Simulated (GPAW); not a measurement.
# X-ray absorption near the Sc K edge of ScCd

ScCd (space group Pm3̄m, No. 221); a = 3.526 Å. The absorbing Sc atom has eight Cd at 3.05 Å and six Sc at 3.53 Å as nearest neighbours. The Sc K edge was computed with LDA in GPAW, from dipole transitions into the empty bands. One of the 16 atoms of the repeated cell carries a core hole, and the excited electron sits in the lowest empty state. The lines are broadened by a Gaussian of 0.9 eV full width that widens to 3.5 eV at 25 eV.

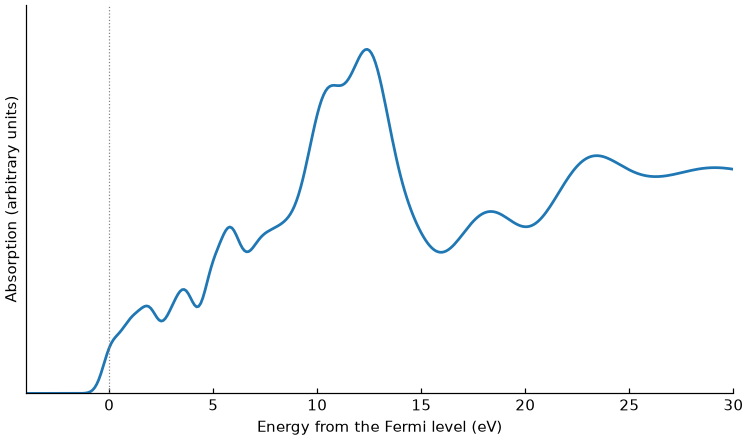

**At what energy does the curve first reach half of its greatest height?** At about 8.4 eV.

**Which states does this edge probe?** A K edge shows transitions from the 1s level into empty p states on the absorbing atom.

Quadrupole transitions into the 3d states, which add to the pre-edge, are left out. The holes repeat every 7.1 Å, close enough that they may still act on each other. The run says nothing on whether this crystal structure is the stable one.

What the underlying runs cost (GPAW, LDA, ScCd, cutoff 430 eV), all on 4 MPI ranks of Arm Neoverse V2, shared host:

| run | atoms | k-mesh | spectrum's k-mesh | empty bands | core hole | wall time |
| --- | --- | --- | --- | --- | --- | --- |
| SCF | 2 | 7×7×7 | – | – | – | 4.3 s |
| core-level spectrum | 16 | 4×4×4 | 4×4×4 | 251 | XCH | 17 min |
